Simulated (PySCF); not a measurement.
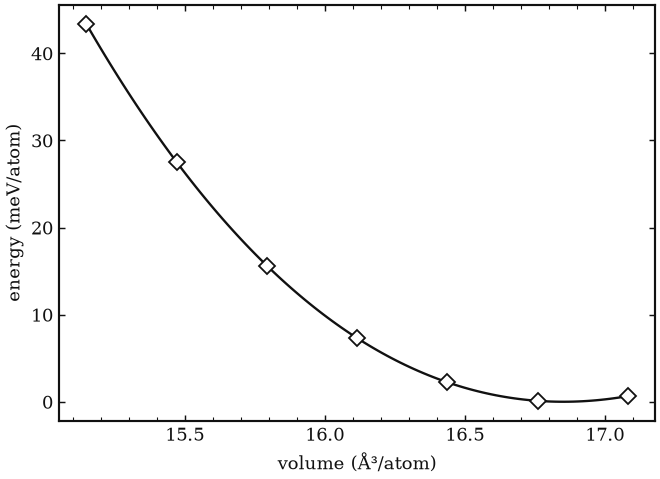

Computed with PySCF 2.14.0: periodic DFT in Gaussian orbitals, no spin polarisation; energies at scaled volumes of the given cell, shape and fractions fixed, counted from the fit's minimum, third-order Birch-Murnaghan fit. Level: PBE.

```json
{"setting": "k mesh", "value": "12×12×12"}
{"setting": "occupations", "value": "Fermi–Dirac"}
{"setting": "smearing width", "value": "0.05 eV"}
{"setting": "potentials", "value": "DZVP MOLOPT SR/GTH PBE"}
{"setting": "density cutoff", "value": "50 Ha"}
{"setting": "program settings", "value": "basis Al DZVP-MOLOPT-SR-GTH-q3"}
```

Cell as given: a = 2.756 Å, b = 2.756 Å, c = 2.756 Å, α = 109.47°, β = 109.47°, γ = 109.47°; 1 atom.

Figure. Energy against volume for Al, space group Im-3m (No. 229).

A third-order Birch–Murnaghan fit gives V0 = 16.85 Å³/atom, B0 = 67.5 GPa and B′ = 4.0. The energy is 43.39 meV/atom at volume 15.15 Å³/atom and 0.65 meV/atom at 17.08 Å³/atom; the lowest computed point is at volume 16.76 Å³/atom (0.10 meV/atom).

Cost: the PySCF run behind this took 9 min of wall time on 2 threads of Arm Neoverse V2. The host was shared, so the time is rough.
